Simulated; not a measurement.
# Run report: Hf12H3CN12F, geometry relaxation (part 1 of 5)

Hf12H3CN12F (slab, 29 atoms in the cell), computed with DFT PBE, scalar-relativistic, plane waves, PAW, no spin polarisation.

The structure derives from an entry of the Crystallography Open Database. The input holds or restrains some coordinates. Forces given for the steps count only the free coordinates. It belongs to a series of runs on one base structure; here: 1 CH3F a cell, inverted, over a top N site. Figures and captions count atoms from 1; the log counts them from 0 in places.

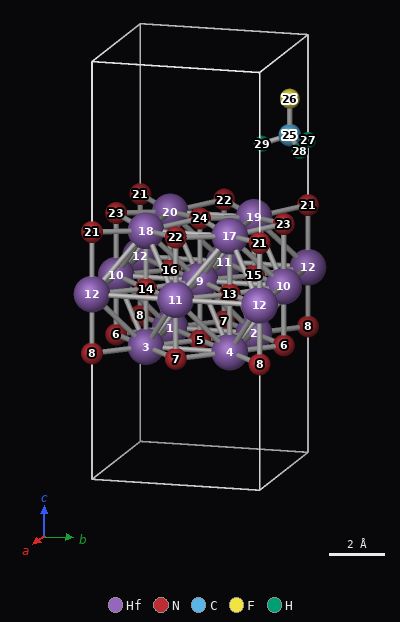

**Figure 1.** The starting structure (ball-and-stick view of the cell of the calculation, with the vacuum cut short, seen slightly off an axis; atoms are numbered from 1 in the order of the input). An atom can appear more than once, as a periodic image.

Input file
```yaml
crystal:
  lattice:
    - [6.4315507115, 0.0, 0.0]
    - [0.0, 6.4315507115, 0.0]
    - [0.0, 0.0, 24.2990931216]
  atoms:
    - { symbol: Hf, position: [0.25, 0.25, 0.3292303939] }
    - { symbol: Hf, position: [0.25, 0.75, 0.3292303939] }
    - { symbol: Hf, position: [0.75, 0.25, 0.3292303939] }
    - { symbol: Hf, position: [0.75, 0.75, 0.3292303939] }
    - { symbol: "N", position: [0.5, 0.5, 0.3292303939] }
    - { symbol: "N", position: [0.5, 0.0, 0.3292303939] }
    - { symbol: "N", position: [0.0, 0.5, 0.3292303939] }
    - { symbol: "N", position: [0.0, 0.0, 0.3292303939] }
    - { symbol: Hf, position: [0.5, 0.5, 0.4214788413] }
    - { symbol: Hf, position: [0.5, 0.0, 0.4214788413] }
    - { symbol: Hf, position: [0.0, 0.5, 0.4214788413] }
    - { symbol: Hf, position: [0.0, 0.0, 0.4214788413] }
    - { symbol: "N", position: [0.75, 0.75, 0.4192750057] }
    - { symbol: "N", position: [0.75, 0.25, 0.4192750057] }
    - { symbol: "N", position: [0.25, 0.75, 0.4192750057] }
    - { symbol: "N", position: [0.25, 0.25, 0.4192750057] }
    - { symbol: Hf, position: [0.75, 0.75, 0.5096604617] }
    - { symbol: Hf, position: [0.75, 0.25, 0.5096604617] }
    - { symbol: Hf, position: [0.25, 0.75, 0.5096604617] }
    - { symbol: Hf, position: [0.25, 0.25, 0.5096604617] }
    - { symbol: "N", position: [0.0, 0.0, 0.5182909313] }
    - { symbol: "N", position: [0.0, 0.5, 0.5182909313] }
    - { symbol: "N", position: [0.5, 0.0, 0.5182909313] }
    - { symbol: "N", position: [0.5, 0.5, 0.5182909313] }
    - { symbol: C, position: [0.1487089582, -0.065845039, 0.6347479524] }
    - { symbol: F, position: [0.1487089582, -0.065845039, 0.6916019261] }
    - { symbol: H, position: [0.0, 0.0, 0.6195292775] }
    - { symbol: H, position: [0.280078552, 0.0300047611, 0.6195292775] }
    - { symbol: H, position: [0.1660339771, -0.2275458749, 0.6195292775] }
basis:
  ecutwfc: 420
kpoints:
  mp_grid: { grid: [3, 3, 1] }
hamiltonian:
  xc: pbe
scf:
  occupations: { method: gaussian, width: 0.1 }
output:
  forces: true
  eigenvalues: true
  write_density: true
  write_potential: true
  elf: true
  volumetric_format: npy
relax:
  adjacent_minimum: "off"
  f_tol: 0.04
  max_steps: 100
  constraints: [{ sites: [0, 1, 2, 3, 4, 5, 6, 7] }]
efield:
  axis: 3
  dipole_correction: true
  ramp_width: 0.04
```

Machine: 4 threads of Intel Xeon (Granite Rapids), 32 GiB of memory available, shared host.

Launch command:
```bash
dft run input.yaml --threads 4 --pin off --max-ram 10240MiB --backend cpu --events-out ev --progress --plain --runs-dir out
```

The program's output
```
Engine: dft, x86_64-unknown-linux-gnu
Pseudopotentials: kind: paw
Pseudopotential: Hf, paw, valence charge 26, recommended cutoff 420 eV (normal), Hf.paw
Pseudopotential: N, paw, valence charge 5, recommended cutoff 420 eV (normal), N.paw
Pseudopotential: C, paw, valence charge 4, recommended cutoff 420 eV (normal), C.paw
Pseudopotential: F, paw, valence charge 7, recommended cutoff 420 eV (normal), F.paw
Pseudopotential: H, paw, valence charge 1, recommended cutoff 420 eV (normal), H.paw
Functional definition: PBE
  parameter kappa = 0.804
  parameter beta = 0.06672455060314922
  exchange = pbe_x(kappa = kappa, mu = beta*pi^2/3)
  correlation = pbe_c(beta = beta)
Crystal: 29 atoms, lattice volume = 1005.128 Å³
Basis set: ecut = 420 eV, 19541 PW (Γ), exchange–correlation on 90×90×360 points (8 copies of the dense FFT grid, shifted against one another)
Bands: 232, of which v1, the nominal top of the filled ones, is band 193 counted from 1 (192 counted from 0)
Symmetry: 1 space group operations
Space group: P1 (ITA 1), of the structure as read, at distance tolerance 1.0e-4 Å
k-points: 5 of 9 (time reversal used)
Non-local potential: Hf, projectors of the file, l = 0: 3, l = 1: 2, l = 2: 2, l = 3: 3
Non-local potential: N, projectors of the file, l = 0: 2, l = 1: 2, l = 2: 1
Non-local potential: C, projectors of the file, l = 0: 2, l = 1: 2, l = 2: 1
Non-local potential: F, projectors of the file, l = 0: 2, l = 1: 2, l = 2: 1
Non-local potential: H, projectors of the file, l = 0: 2, l = 1: 1
PAW form: soft (Blöchl's): semilocal exchange-correlation on the pseudo side does not see the compensation charge
PAW one-centre angular grid: Hf, 590 points (default); XC on 64 Gauss nodes
PAW one-centre angular grid: N, 110 points (default); XC on 64 Gauss nodes
PAW one-centre angular grid: C, 110 points (default); XC on 64 Gauss nodes
PAW one-centre angular grid: F, 110 points (default); XC on 64 Gauss nodes
PAW one-centre angular grid: H, 110 points (default); XC on 64 Gauss nodes
Initial density: superposition of atomic densities (neutral atoms: chi_scale 0, normalization atom), corrected by the library's trained network
Initial wavefunctions: pseudopotential atomic-orbital guess
Functional: x = pbe(κ = 0.804, μ = 0.2195149727645171), c = pbe(β = 0.06672455060314922)
SCF iter   1: F=—  HF=-194403.454757 eV  |F-HF|=—  |Δ(HF+E_count)|=         —  Δρ=3.81e-3  dr2=6.82e-1  ethr=1.77e-3  p=-0.262 e·Å  D=-4.72e-2 V/Å  ΔV_dip=1.15 eV  dr2_dipole=1.39e-1  V_vac-E_F(+/−)=3.83/2.69 eV  ⟨swp⟩=6.4  Hψ=5145  notcnv=0  defer=12
efield: sawtooth ramp at fractional position 0.9904 (placed from the atoms, in the widest stretch of the axis that holds none; the zero of the levels goes with the place), width 0.0400; the density the first Hamiltonian is built on has a dipole p = -0.262 e·Å; the dipole correction subtracts the counter field D = -4.72e-2 V/Å, which shifts the + side's vacuum level by +1.15 eV against the − side's; the planar-averaged density in the ramp window peaks in size at 5.1e-5 e/Å³
preconditioner: auto → LDOS  [insulator: Δε(μ)=0.290 eV  Ē_g=17.177 eV  σ=0.100 eV  W_gap=0.96  n_scr=236 (ndim 8)  ℏωp=22.3 eV  f_vac=0.639  D(μ)=1.21/eV (n_scr^D=2)  ε∞_Penn≈2.7  β→1.0]
SCF iter   2: F=—  HF=-194403.472137 eV  |F-HF|=—  |Δ(HF+E_count)|=   1.74e-2  Δρ=5.81e-3  dr2=4.54e-1  ethr=1.77e-4  p=-0.164 e·Å  D=-2.95e-2 V/Å  ΔV_dip=0.72 eV  dr2_dipole=1.04e-2  V_vac-E_F(+/−)=3.63/2.91 eV  ⟨swp⟩=3.0  Hψ=2206  notcnv=0  defer=140
SCF iter   3: F=—  HF=-194403.385531 eV  |F-HF|=—  |Δ(HF+E_count)|=   8.66e-2  Δρ=6.32e-4  dr2=1.67e-2  ethr=1.18e-4  p=-0.153 e·Å  D=-2.75e-2 V/Å  ΔV_dip=0.67 eV  dr2_dipole=7.04e-3  V_vac-E_F(+/−)=3.58/2.91 eV  ⟨swp⟩=2.8  Hψ=1806  notcnv=0  defer=140
SCF iter   4: F=—  HF=-194403.384944 eV  |F-HF|=—  |Δ(HF+E_count)|=   5.87e-4  Δρ=5.15e-4  dr2=5.36e-3  ethr=4.32e-6  p=-0.127 e·Å  D=-2.29e-2 V/Å  ΔV_dip=0.56 eV  dr2_dipole=1.61e-3  V_vac-E_F(+/−)=3.54/2.98 eV  ⟨swp⟩=3.0  Hψ=2291  notcnv=0  defer=127
SCF iter   5: F=—  HF=-194403.384324 eV  |F-HF|=—  |Δ(HF+E_count)|=   6.21e-4  Δρ=1.94e-4  dr2=5.92e-4  ethr=1.39e-6  p=-0.112 e·Å  D=-2.01e-2 V/Å  ΔV_dip=0.49 eV  dr2_dipole=3.70e-5  V_vac-E_F(+/−)=3.52/3.03 eV  ⟨swp⟩=3.0  Hψ=1850  notcnv=0  defer=127
SCF iter   6: F=—  HF=-194403.384294 eV  |F-HF|=—  |Δ(HF+E_count)|=   3.01e-5  Δρ=9.74e-5  dr2=1.73e-4  ethr=1.53e-7  p=-0.109 e·Å  D=-1.96e-2 V/Å  ΔV_dip=0.48 eV  dr2_dipole=2.50e-6  V_vac-E_F(+/−)=3.52/3.05 eV  ⟨swp⟩=3.0  Hψ=2158  notcnv=0  defer=126
SCF iter   7: F=-194403.384281 eV  HF=-194403.384299 eV  |F-HF|=1.80e-5  |Δ(HF+E_count)|=   5.85e-6  Δρ=4.12e-5  dr2=3.79e-5  ethr=1.04e-8  p=-0.107 e·Å  D=-1.92e-2 V/Å  ΔV_dip=0.47 eV  dr2_dipole=5.63e-6  V_vac-E_F(+/−)=3.53/3.06 eV  ⟨swp⟩=23.4  Hψ=14778  notcnv=0
SCF 1 converged in 7 iterations: F = -194403.384281 eV  dr2 = 3.79e-5
  greatest PAW one-centre occupation: 0.998 electrons in one spin orbital (limit 2), on the Hf atom at site 1 (counted from 0), in its partial waves of l = 0
relax step   1: F+E_penalty+E_count = -194403.38428145 eV  Δ(F+E_penalty+E_count) = +0.000e0 eV  max|allowed force component| = 4.755e-1 eV/Å  Δτ_max = 0.0000 Å  (7 SCF iters, dr2 threshold 4.00e-5 eV, accepted)
Initial density: handed on by an earlier stage of this run
Initial wavefunctions: those handed on with the density
iter 1 solved again at ethr=1.73e-4 eV; its pass at ethr=3.10e-3 eV (dr2=6.69e-1 eV) is discarded
SCF iter   1: F=—  HF=-194403.567847 eV  |F-HF|=—  |Δ(HF+E_count)|=         —  Δρ=1.47e-2  dr2=6.73e-1  ethr=1.73e-4  p=-0.107 e·Å  D=-1.92e-2 V/Å  ΔV_dip=0.47 eV  dr2_dipole=7.43e-4  V_vac-E_F(+/−)=3.52/3.06 eV  ⟨swp⟩=1.2  Hψ=4534  notcnv=0  defer=91
efield: sawtooth ramp at fractional position 0.9904 (handed on by an earlier solve), width 0.0400; the density the first Hamiltonian is built on has a dipole p = -0.107 e·Å; the dipole correction subtracts the counter field D = -1.92e-2 V/Å, which shifts the + side's vacuum level by +0.47 eV against the − side's; the planar-averaged density in the ramp window peaks in size at 7.6e-6 e/Å³
preconditioner: auto → LDOS  [insulator: Δε(μ)=0.206 eV  Ē_g=17.233 eV  σ=0.100 eV  W_gap=0.85  n_scr=236 (ndim 8)  ℏωp=22.3 eV  f_vac=0.635  D(μ)=3.68/eV (n_scr^D=6)  ε∞_Penn≈2.7  β→1.0]
SCF iter   2: F=—  HF=-194403.545642 eV  |F-HF|=—  |Δ(HF+E_count)|=   2.22e-2  Δρ=6.02e-3  dr2=2.87e-1  ethr=1.73e-4  p=-0.140 e·Å  D=-2.53e-2 V/Å  ΔV_dip=0.61 eV  dr2_dipole=2.51e-3  V_vac-E_F(+/−)=3.68/3.07 eV  ⟨swp⟩=3.0  Hψ=2529  notcnv=0  defer=91
SCF iter   3: F=—  HF=-194403.463350 eV  |F-HF|=—  |Δ(HF+E_count)|=   8.23e-2  Δρ=2.29e-3  dr2=3.72e-2  ethr=7.43e-5  p=-0.130 e·Å  D=-2.33e-2 V/Å  ΔV_dip=0.57 eV  dr2_dipole=2.94e-4  V_vac-E_F(+/−)=3.63/3.07 eV  ⟨swp⟩=3.0  Hψ=2365  notcnv=0  defer=91
SCF iter   4: F=—  HF=-194403.453540 eV  |F-HF|=—  |Δ(HF+E_count)|=   9.81e-3  Δρ=6.03e-4  dr2=2.29e-3  ethr=9.64e-6  p=-0.115 e·Å  D=-2.07e-2 V/Å  ΔV_dip=0.50 eV  dr2_dipole=8.00e-6  V_vac-E_F(+/−)=3.57/3.07 eV  ⟨swp⟩=3.0  Hψ=2425  notcnv=0  defer=98
SCF iter   5: F=—  HF=-194403.453428 eV  |F-HF|=—  |Δ(HF+E_count)|=   1.12e-4  Δρ=1.11e-4  dr2=9.47e-5  ethr=5.94e-7  p=-0.117 e·Å  D=-2.11e-2 V/Å  ΔV_dip=0.51 eV  dr2_dipole=1.89e-5  V_vac-E_F(+/−)=3.58/3.07 eV  ⟨swp⟩=3.0  Hψ=2506  notcnv=0  defer=104
SCF iter   6: F=-194403.453427 eV  HF=-194403.453433 eV  |F-HF|=6.44e-6  |Δ(HF+E_count)|=   5.80e-6  Δρ=2.52e-5  dr2=1.11e-5  ethr=3.66e-9  p=-0.118 e·Å  D=-2.13e-2 V/Å  ΔV_dip=0.52 eV  dr2_dipole=3.46e-6  V_vac-E_F(+/−)=3.58/3.07 eV  ⟨swp⟩=23.8  Hψ=15310  notcnv=0
SCF 2 converged in 6 iterations: F = -194403.453427 eV  dr2 = 1.11e-5
[... from here on the iterations of each SCF are left out, up to the last one ...]
relax step   2: F+E_penalty+E_count = -194403.45342698 eV  Δ(F+E_penalty+E_count) = -6.915e-2 eV  max|allowed force component| = 1.272e-1 eV/Å  Δτ_max = 0.1951 Å  (6 SCF iters, dr2 threshold 1.41e-5 eV, accepted)
[... from here on the SCF iterations and repeated set-up lines of each step are left out, up to the last step ...]
SCF 3 converged in 9 iterations: F = -194403.489947 eV  dr2 = 3.91e-8
relax step   3: F+E_penalty+E_count = -194403.48994689 eV  Δ(F+E_penalty+E_count) = -3.652e-2 eV  max|allowed force component| = 1.148e-1 eV/Å  Δτ_max = 0.1949 Å  (9 SCF iters, accepted)
SCF 4 converged in 9 iterations: F = -194403.511846 eV  dr2 = 3.21e-8
relax step   4: F+E_penalty+E_count = -194403.51184648 eV  Δ(F+E_penalty+E_count) = -2.190e-2 eV  max|allowed force component| = 9.169e-2 eV/Å  Δτ_max = 0.1912 Å  (9 SCF iters, accepted)
SCF 5 converged in 8 iterations: F = -194403.523088 eV  dr2 = 1.90e-7
relax step   5: F+E_penalty+E_count = -194403.52308836 eV  Δ(F+E_penalty+E_count) = -1.124e-2 eV  max|allowed force component| = 1.211e-1 eV/Å  Δτ_max = 0.2000 Å  (8 SCF iters, dr2 threshold 5.37e-6 eV, accepted)
SCF 6 converged in 8 iterations: F = -194403.529055 eV  dr2 = 2.57e-7
relax step   6: F+E_penalty+E_count = -194403.52905518 eV  Δ(F+E_penalty+E_count) = -5.967e-3 eV  max|allowed force component| = 1.555e-1 eV/Å  Δτ_max = 0.1658 Å  (8 SCF iters, dr2 threshold 9.36e-6 eV, accepted)
SCF 7 converged in 6 iterations: F = -194403.532910 eV  dr2 = 1.20e-5
relax step   7: F+E_penalty+E_count = -194403.53291042 eV  Δ(F+E_penalty+E_count) = -3.855e-3 eV  max|allowed force component| = 1.693e-1 eV/Å  Δτ_max = 0.1997 Å  (6 SCF iters, dr2 threshold 2.42e-5 eV, accepted)
SCF 8 converged in 5 iterations: F = -194403.536200 eV  dr2 = 2.16e-5
relax step   8: F+E_penalty+E_count = -194403.53620043 eV  Δ(F+E_penalty+E_count) = -3.290e-3 eV  max|allowed force component| = 1.344e-1 eV/Å  Δτ_max = 0.1247 Å  (5 SCF iters, dr2 threshold 2.87e-5 eV, accepted)
SCF 9 converged in 6 iterations: F = -194403.537948 eV  dr2 = 2.04e-6
relax step   9: F+E_penalty+E_count = -194403.53794813 eV  Δ(F+E_penalty+E_count) = -1.748e-3 eV  max|allowed force component| = 2.334e-1 eV/Å  Δτ_max = 0.1562 Å  (6 SCF iters, dr2 threshold 1.14e-5 eV, accepted)
SCF 10 converged in 4 iterations: F = -194403.540503 eV  dr2 = 2.93e-5
relax step  10: F+E_penalty+E_count = -194403.54050295 eV  Δ(F+E_penalty+E_count) = -2.555e-3 eV  max|allowed force component| = 1.736e-1 eV/Å  Δτ_max = 0.0907 Å  (4 SCF iters, dr2 threshold 3.43e-5 eV, accepted)
SCF 11 converged in 5 iterations: F = -194403.542975 eV  dr2 = 3.27e-6
relax step  11: F+E_penalty+E_count = -194403.54297538 eV  Δ(F+E_penalty+E_count) = -2.472e-3 eV  max|allowed force component| = 3.909e-2 eV/Å  Δτ_max = 0.0613 Å  (5 SCF iters, dr2 threshold 1.67e-5 eV, accepted)
SCF 12 converged in 4 iterations: F = -194403.542977 eV  dr2 = 9.68e-9
relax step  12: F+E_penalty+E_count = -194403.54297712 eV  Δ(F+E_penalty+E_count) = -1.739e-6 eV  max|allowed force component| = 4.002e-2 eV/Å  Δτ_max = 0.0000 Å  (4 SCF iters, accepted)
SCF 13 converged in 7 iterations: F = -194403.544785 eV  dr2 = 7.81e-8
relax step  13: F+E_penalty+E_count = -194403.54478542 eV  Δ(F+E_penalty+E_count) = -1.808e-3 eV  max|allowed force component| = 1.652e-1 eV/Å  Δτ_max = 0.1551 Å  (7 SCF iters, accepted)
SCF 14 converged in 6 iterations: F = -194403.546707 eV  dr2 = 3.93e-7
relax step  14: F+E_penalty+E_count = -194403.54670720 eV  Δ(F+E_penalty+E_count) = -1.922e-3 eV  max|allowed force component| = 1.743e-1 eV/Å  Δτ_max = 0.0970 Å  (6 SCF iters, dr2 threshold 2.73e-5 eV, accepted)
SCF 15 converged in 5 iterations: F = -194403.549364 eV  dr2 = 7.66e-6
relax step  15: F+E_penalty+E_count = -194403.54936406 eV  Δ(F+E_penalty+E_count) = -2.657e-3 eV  max|allowed force component| = 8.740e-2 eV/Å  Δτ_max = 0.0688 Å  (5 SCF iters, dr2 threshold 3.04e-5 eV, accepted)
SCF 16 converged in 7 iterations: F = -194403.552269 eV  dr2 = 1.68e-7
relax step  16: F+E_penalty+E_count = -194403.55226917 eV  Δ(F+E_penalty+E_count) = -2.905e-3 eV  max|allowed force component| = 1.492e-1 eV/Å  Δτ_max = 0.1873 Å  (7 SCF iters, dr2 threshold 1.92e-6 eV, accepted)
SCF 17 converged in 7 iterations: F = -194403.552979 eV  dr2 = 7.49e-8
relax step  17: F+E_penalty+E_count = -194403.55297850 eV  Δ(F+E_penalty+E_count) = -7.093e-4 eV  max|allowed force component| = 2.551e-1 eV/Å  Δτ_max = 0.1726 Å  (7 SCF iters, dr2 threshold 5.59e-6 eV, accepted)
SCF 18 converged in 5 iterations: F = -194403.557800 eV  dr2 = 1.27e-6
relax step  18: F+E_penalty+E_count = -194403.55779963 eV  Δ(F+E_penalty+E_count) = -4.821e-3 eV  max|allowed force component| = 1.254e-1 eV/Å  Δτ_max = 0.0885 Å  (5 SCF iters, dr2 threshold 6.51e-5 eV, accepted)
SCF 19 converged in 6 iterations: F = -194403.560423 eV  dr2 = 5.01e-7
relax step  19: F+E_penalty+E_count = -194403.56042347 eV  Δ(F+E_penalty+E_count) = -2.624e-3 eV  max|allowed force component| = 1.668e-2 eV/Å  Δτ_max = 0.0862 Å  (6 SCF iters, dr2 threshold 3.80e-6 eV, accepted)
SCF 20 converged in 4 iterations: F = -194403.560424 eV  dr2 = 1.66e-8
relax step  20: F+E_penalty+E_count = -194403.56042384 eV  Δ(F+E_penalty+E_count) = -3.647e-7 eV  max|allowed force component| = 1.661e-2 eV/Å  Δτ_max = 0.0000 Å  (4 SCF iters, accepted)
SCF 21 converged in 8 iterations: F = -194403.562571 eV  dr2 = 8.36e-8
relax step  21: F+E_penalty+E_count = -194403.56257072 eV  Δ(F+E_penalty+E_count) = -2.147e-3 eV  max|allowed force component| = 1.714e-1 eV/Å  Δτ_max = 0.1952 Å  (8 SCF iters, accepted)
SCF 22 converged in 6 iterations: F = -194403.564620 eV  dr2 = 6.61e-7
relax step  22: F+E_penalty+E_count = -194403.56462039 eV  Δ(F+E_penalty+E_count) = -2.050e-3 eV  max|allowed force component| = 2.034e-1 eV/Å  Δτ_max = 0.1177 Å  (6 SCF iters, dr2 threshold 2.91e-5 eV, accepted)
SCF 23 converged in 5 iterations: F = -194403.567922 eV  dr2 = 4.98e-6
relax step  23: F+E_penalty+E_count = -194403.56792207 eV  Δ(F+E_penalty+E_count) = -3.302e-3 eV  max|allowed force component| = 8.858e-2 eV/Å  Δτ_max = 0.0564 Å  (5 SCF iters, dr2 threshold 4.14e-5 eV, accepted)
SCF 24 converged in 9 iterations: F = -194403.570228 eV  dr2 = 2.96e-9
relax step  24: F+E_penalty+E_count = -194403.57022830 eV  Δ(F+E_penalty+E_count) = -2.306e-3 eV  max|allowed force component| = 8.980e-2 eV/Å  Δτ_max = 0.1100 Å  (9 SCF iters, accepted)
SCF 25 converged in 8 iterations: F = -194403.567357 eV  dr2 = 3.39e-8
relax step  25: F+E_penalty+E_count = -194403.56735715 eV  Δ(F+E_penalty+E_count) = +2.871e-3 eV  max|allowed force component| = 4.729e-1 eV/Å  Δτ_max = 0.1840 Å  (8 SCF iters, rejected (line search))
SCF 26 converged in 8 iterations: F = -194403.571533 eV  dr2 = 4.85e-8
relax step  26: F+E_penalty+E_count = -194403.57153337 eV  Δ(F+E_penalty+E_count) = -1.305e-3 eV  max|allowed force component| = 4.480e-2 eV/Å  Δτ_max = 0.0741 Å  (8 SCF iters, accepted)
SCF 27 converged in 7 iterations: F = -194403.573909 eV  dr2 = 2.97e-8
relax step  27: F+E_penalty+E_count = -194403.57390857 eV  Δ(F+E_penalty+E_count) = -2.375e-3 eV  max|allowed force component| = 1.331e-1 eV/Å  Δτ_max = 0.0975 Å  (7 SCF iters, accepted)
SCF 28 converged in 6 iterations: F = -194403.572810 eV  dr2 = 4.40e-7
relax step  28: F+E_penalty+E_count = -194403.57280976 eV  Δ(F+E_penalty+E_count) = +1.099e-3 eV  max|allowed force component| = 3.990e-1 eV/Å  Δτ_max = 0.1499 Å  (6 SCF iters, dr2 threshold 4.41e-6 eV, rejected (line search))
SCF 29 converged in 7 iterations: F = -194403.576247 eV  dr2 = 3.01e-8
relax step  29: F+E_penalty+E_count = -194403.57624721 eV  Δ(F+E_penalty+E_count) = -2.339e-3 eV  max|allowed force component| = 7.758e-2 eV/Å  Δτ_max = 0.0721 Å  (7 SCF iters, accepted)
SCF 30 converged in 6 iterations: F = -194403.578111 eV  dr2 = 1.69e-7
relax step  30: F+E_penalty+E_count = -194403.57811083 eV  Δ(F+E_penalty+E_count) = -1.864e-3 eV  max|allowed force component| = 7.288e-2 eV/Å  Δτ_max = 0.0733 Å  (6 SCF iters, dr2 threshold 2.04e-6 eV, accepted)
SCF 31 converged in 6 iterations: F = -194403.580522 eV  dr2 = 5.60e-7
```

Run time: the PBE relaxation behind this (29 atoms in its input) took 29 min (wall time) on 4 threads of Intel Xeon 6975P-C (Granite Rapids). The machine was shared, and the program was a development build.
